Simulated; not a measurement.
**GaHCl2: single-point calculation**

The run: single-point calculation of GaHCl2. Method and program: RKS PBE-QIDH (frozen core)/def2-TZVPP.

The geometry comes from this level: PBE0-D4/def2-TZVP.

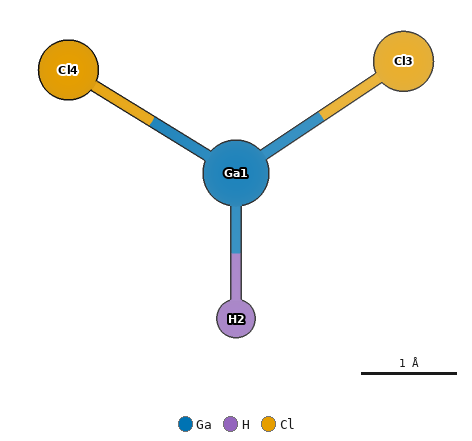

The structure (ball-and-stick view, seen at a tilt; atoms are numbered from 1 in the order of the input). Sticks mark near contacts. Bond lengths as drawn: Cl–Ga 2.13 Å and Ga–H 1.55 Å.

Input
```yaml
crystal:
  periodic: [false, false, false]
  atoms:
    - {symbol: Ga, position_ang: [-1.842626, 0.338515, -0.154486]}
    - {symbol: H, position_ang: [-2.567844, -0.799922, 0.597246]}
    - {symbol: Cl, position_ang: [-1.346753, 0.206670, -2.219603]}
    - {symbol: Cl, position_ang: [-1.268498, 2.151235, 0.800702]}
basis:
  gaussian: {orbitals: def2-TZVPP}
hamiltonian: {xc: {name: PBE-QIDH}}
```

Hardware: 8 threads of Arm Neoverse V1, 23 GiB of memory available, shared host.

Command:
```bash
dft run in.yaml --threads 8 --pin off --events-out ev --progress --plain --max-ram 19148MiB
```

The program's output
```
Functional definition: PBE-QIDH
  name "PBE-QIDH"
  cite "Brémond, Sancho-García, Pérez-Jiménez & Adamo, J. Chem. Phys. 141, 031101 (2014) doi:10.1063/1.4890314"
  cite "Perdew, Burke & Ernzerhof, Phys. Rev. Lett. 77, 3865 (1996) doi:10.1103/PhysRevLett.77.3865"
  parameter a = 3^(-1/3)
  parameter c = 1/3
  exchange = (1 - a)*pbe_x + a*exact_x
  correlation = (1 - c)*pbe_c + c*(mp2_os + mp2_ss)
896 factors; integrals over basis functions are off by at most 7.8e-4 eV
mean field evaluation 1: about -77407.3885 eV, gradient 2.0e1 eV
mean field evaluation 2: about -77407.4527 eV, gradient 2.0e1 eV
mean field evaluation 4: about -77408.4391 eV, gradient 2.2e0 eV
mean field evaluation 8: about -77408.4506 eV, gradient 2.9e-2 eV
mean field evaluation 16: about -77408.4506 eV, gradient 3.5e-6 eV
mean field -77408.45064740 eV, -2844.7080919597 hartree, gradient 3.5e-6 eV, S^2 0.000000; 0 other end points of the search recorded, 0 dependent functions left out
19 core orbitals not correlated: weight in the atoms' cores, before any rotation towards them, 1.000 or more for the frozen orbitals, at most 0.000 for the correlated occupied ones
reference -77408.45065832 eV, -2844.7080923609 hartree; 14, 14 occupied and 113, 113 virtual orbitals, 896 factors
second order -18.34326226 eV of doubles, -0.00000000 eV of singles
Total energy: -77414.56507907 eV, -2844.9327931790 hartree
```

Results in brief

```csv
quantity,value
outcome,converged
total energy,−77414.5651 eV
mean-field energy,−77408.4507 eV
SCF solution under orbital rotations,stable
wall time,1.1 s (CPU time 6.8 s)
peak memory,0.53 GiB
```
